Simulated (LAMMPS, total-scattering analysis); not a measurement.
# From S(Q) to neighbour shells

The sample: 11SiO2-49Al2O3-30Cr2O3-11K2O (mol %) (Si 2.3, Al 21.4, Cr 13.0, K 4.7, O 58.6 atom %) at 300 K, zero pressure, ρ₀ = 0.0912 Å⁻³. The data come from classical molecular dynamics (LAMMPS) with the Morse and Coulomb pair potential with partial charges (Pedone, Malavasi, Menziani, Cormack and Segre, J. Phys. Chem. B 110, 11780 (2006)). The average runs over 8.0 ps of 599 atoms. It is rigid on the time of the run, a glass quenched from the melt; how it was made: 599 atoms placed at random at 3.06 g/cm^3, melted at 4000 K for 8 ps, cooled at 150 K/ps.

The totals are in Faber–Ziman form. Below 4 Å⁻¹ the partials are summed on the cell's own reciprocal vectors (from 0.34 Å⁻¹) and folded with a Gaussian of σ = 0.07 Å⁻¹; above it they are transforms of g(r) out to 9.3 Å, tapered over the last 40 %. X-rays take neutral-atom form factors, neutrons coherent lengths (Si 4.15071, Al 3.449, Cr 3.635, K 3.67, O 5.8037 fm). G(r) = 4πrρ₀[g(r) − 1] carries the resolution of a Lorch-windowed transform up to 22 Å⁻¹. The patterns are simulated, not measured. The potential has fixed partial charges and no three-body term, so angles and changes of cation coordination with composition are its weak points, and some glasses come out too dense.

X-ray, Q (Å⁻¹) and value: 0.6 -0.01, 0.9 -0.04, 1.2 -0.08, 1.5 -0.03, 1.8 0.22, 2.1 0.92, 2.4 1.38, 2.7 0.72, 3.0 0.79, 3.3 0.87, 3.6 0.83, 3.9 1.09, 4.2 1.42, 4.5 1.41, 4.8 1.22, 5.1 0.95, 5.4 0.74, 5.7 0.73, 6.0 0.87, 6.3 0.96, 6.6 0.99, 6.9 1.08, 7.2 1.12, 7.5 1.08, 7.8 1.05, 8.1 1.00, 8.4 0.96, 8.7 0.97, 9.0 0.96, 9.3 0.96, 9.6 0.98, 9.9 1.01, 10.2 1.04, 10.5 1.03, 10.8 1.01, 11.1 0.99, 11.4 0.98, 11.7 0.98, 12.0 0.99

neutron, Q (Å⁻¹) and value: 0.6 0.25, 0.9 0.12, 1.2 0.08, 1.5 0.11, 1.8 0.22, 2.1 0.38, 2.4 0.53, 2.7 1.50, 3.0 1.38, 3.3 0.93, 3.6 0.72, 3.9 0.85, 4.2 1.03, 4.5 1.19, 4.8 1.34, 5.1 1.30, 5.4 1.04, 5.7 0.78, 6.0 0.71, 6.3 0.76, 6.6 0.86, 6.9 1.02, 7.2 1.18, 7.5 1.20, 7.8 1.13, 8.1 1.03, 8.4 0.95, 8.7 0.92, 9.0 0.92, 9.3 0.96, 9.6 1.01, 9.9 1.02, 10.2 1.02, 10.5 1.01, 10.8 0.98, 11.1 0.98, 11.4 1.00, 11.7 1.01, 12.0 1.02

G(r):

X-ray, r (Å) and value: 1.0 -1.16, 1.1 -1.30, 1.2 -1.41, 1.3 -1.49, 1.4 -1.49, 1.5 -1.19, 1.6 -0.50, 1.7 0.23, 1.8 0.81, 1.9 1.26, 2.0 1.20, 2.1 0.31, 2.2 -0.93, 2.3 -1.70, 2.4 -1.79, 2.5 -1.47, 2.6 -0.89, 2.7 -0.27, 2.8 0.22, 2.9 0.72, 3.0 1.24, 3.1 1.55, 3.2 1.47, 3.3 1.19, 3.4 0.87, 3.5 0.55, 3.6 0.26, 3.7 0.05, 3.8 -0.09, 3.9 -0.22, 4.0 -0.28, 4.1 -0.23, 4.2 -0.07, 4.3 0.10, 4.4 0.18, 4.5 0.10, 4.6 -0.11, 4.7 -0.32, 4.8 -0.45, 4.9 -0.49, 5.0 -0.48, 5.1 -0.42, 5.2 -0.33, 5.3 -0.20, 5.4 -0.09, 5.5 0.00, 5.6 0.09, 5.7 0.16, 5.8 0.18, 5.9 0.19, 6.0 0.24

neutron, r (Å) and value: 1.0 -1.14, 1.1 -1.26, 1.2 -1.37, 1.3 -1.48, 1.4 -1.56, 1.5 -1.30, 1.6 -0.40, 1.7 0.64, 1.8 1.06, 1.9 0.82, 2.0 0.23, 2.1 -0.58, 2.2 -1.47, 2.3 -1.93, 2.4 -1.39, 2.5 0.01, 2.6 1.62, 2.7 2.59, 2.8 2.57, 2.9 1.94, 3.0 1.14, 3.1 0.44, 3.2 -0.07, 3.3 -0.40, 3.4 -0.57, 3.5 -0.68, 3.6 -0.75, 3.7 -0.72, 3.8 -0.59, 3.9 -0.47, 4.0 -0.38, 4.1 -0.28, 4.2 -0.13, 4.3 0.04, 4.4 0.17, 4.5 0.23, 4.6 0.27, 4.7 0.32, 4.8 0.38, 4.9 0.44, 5.0 0.53, 5.1 0.61, 5.2 0.62, 5.3 0.53, 5.4 0.35, 5.5 0.12, 5.6 -0.13, 5.7 -0.33, 5.8 -0.45, 5.9 -0.51, 6.0 -0.47

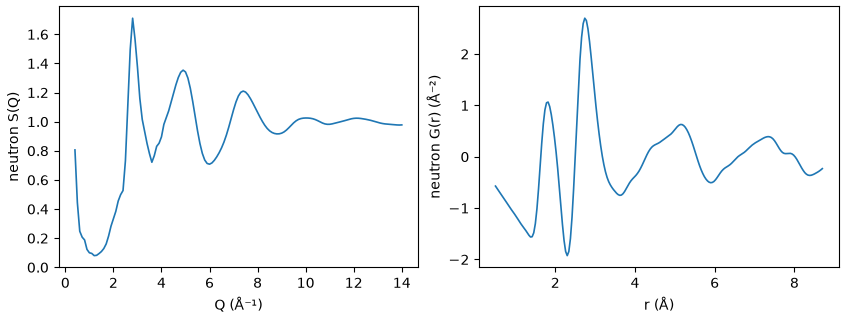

Q: Assign the low-r maxima. Which coordination numbers can be read off, and what are they?

Each pair enters with the weight ci cj fi fj (2 − δij)/⟨f⟩², taking f = Z for X-rays at Q = 0: O–O 0.16 / 0.49; Al–O 0.19 / 0.21; Cr–O 0.21 / 0.14; Al–Cr 0.12 / 0.03; Cr–Cr 0.07 / 0.01; K–O 0.06 / 0.05; Al–Al 0.06 / 0.02; Cr–K 0.04 / 0.01 (X-ray / neutron).

| radiation | maximum (Å) | G (Å⁻²) | pairs that make it (share of the curvature of G, each pair at the same resolution) |
| --- | --- | --- | --- |
| X-ray | 1.95 | 1.34 | Cr–O 99 %, merged with Al–O at 1.74 Å, share not resolved |
| X-ray | 3.13 | 1.56 | Cr–Cr 44 %, Al–Cr 19 %, Al–Al 16 % |
| X-ray | 4.40 | 0.18 | Cr–O 53 %, Al–O 27 % |
| neutron | 1.81 | 1.07 | Al–O 99 %, merged with Cr–O at 1.98 Å, share not resolved |
| neutron | 2.75 | 2.70 | O–O 92 % |

The first shell (Si–O, 1.59 Å) shares its range with Al–O (1.74 Å) and Cr–O (1.98 Å), so its area is a weighted sum. The maxima can be assigned, but 2 totals can't separate 15 partials, so the counts below come from the model itself.

From the coordinates:

| pair | first peak (Å) | g there | first minimum (Å) | g there | neighbours |
| --- | --- | --- | --- | --- | --- |
| Si–O | 1.59 | 16.3 | 2.04 | 0.05 | 4.1 O per Si, 0.2 Si per O |
| Al–O | 1.74 | 8.9 | 2.58 | 0.23 | 4.8 O per Al, 1.8 Al per O |
| Cr–O | 1.98 | 7.6 | 2.70 | 0.22 | 6.0 O per Cr, 1.3 Cr per O |
| K–O | 2.63 | 2.6 | 3.56 | 0.58 | 7.6 O per K, 0.6 K per O |
| O–O | 2.74 | 3.5 | 3.62 | 0.49 | 11.2 |
| Al–Cr | 3.01 | 3.1 | 3.98 | 0.46 | 3.6 Cr per Al, 5.9 Al per Cr |
| Cr–Cr | 3.08 | 3.5 | 4.28 | 0.42 | 4.3 |
| Al–Al | 3.11 | 3.0 | 3.94 | 0.43 | 5.2 |
| Si–Al | 3.14 | 3.3 | 3.72 | 0.49 | 3.9 Al per Si, 0.4 Si per Al |
| K–K | 3.29 | 4.8 | 4.71 | 1.03 | 3.3 |

Bonded neighbours (only these pairs count: cutoffs Si–O 2.04 Å, Al–O 2.58 Å, Cr–O 2.7 Å, K–O 3.56 Å): Si: 4 95 %, 5 5.4 %; Al: 4 40 %, 5 39 %, 6 21 %; Cr: 5 20 %, 6 64 %, 7 16 %; K: 4 2.7 %, 5 12 %, 6 15 %, 7 19 %, 8 14 %, 9 22 %, 10 12 %, 11 2.7 %; O: 2 0.8 %, 3 33 %, 4 50 %, 5 15 %, 6 1.7 %. For K–O g doesn't fall to zero at the cutoff, so those shares hang on where it is put. Bridging oxygens per network former of four or fewer bonds: Si: Q1 7.5 %, Q2 23 %, Q3 40 %, Q4 30 %; Al: Q2 6.8 %, Q3 45 %, Q4 48 %. Oxygen by network formers bound (Si, B, P, Ge and Al count): none 3.8 %, one 26 %, two 48 %, three or more 22 %. O–Si–O peak at 110°, O–Al–O peak at 88° and Al–O–Al peak at 118°. These counts come from 4 frames.

Anions around each cation, with the position of the first peak: K 7.6 (K–O 2.63 Å, to 3.56 Å, a soft count), Cr 6.0 (Cr–O 1.98 Å, to 2.70 Å), Al 4.8 (Al–O 1.74 Å, to 2.58 Å) and Si 4.1 (Si–O 1.59 Å, to 2.04 Å). The weights that differ most between the probes (X-ray, neutron): O–O 0.16 and 0.49, Al–Cr 0.12 and 0.03 and Cr–O 0.21 and 0.14. At 2.80 Å⁻¹ neutrons show a peak (1.71) where X-rays give 0.69: term by term, w(S − 1) with f = Z as a rough X-ray weight: O–O +1.43 against +0.46, Cr–O -0.22 against -0.35 and Al–Cr +0.02 against +0.10 (neutron against X-ray).

Run time: 60 s on 1 thread of Arm Neoverse V2, shared host (LAMMPS, dynamics of 23943 steps in all, K28Al128Cr78Si14O351, 599 atoms).
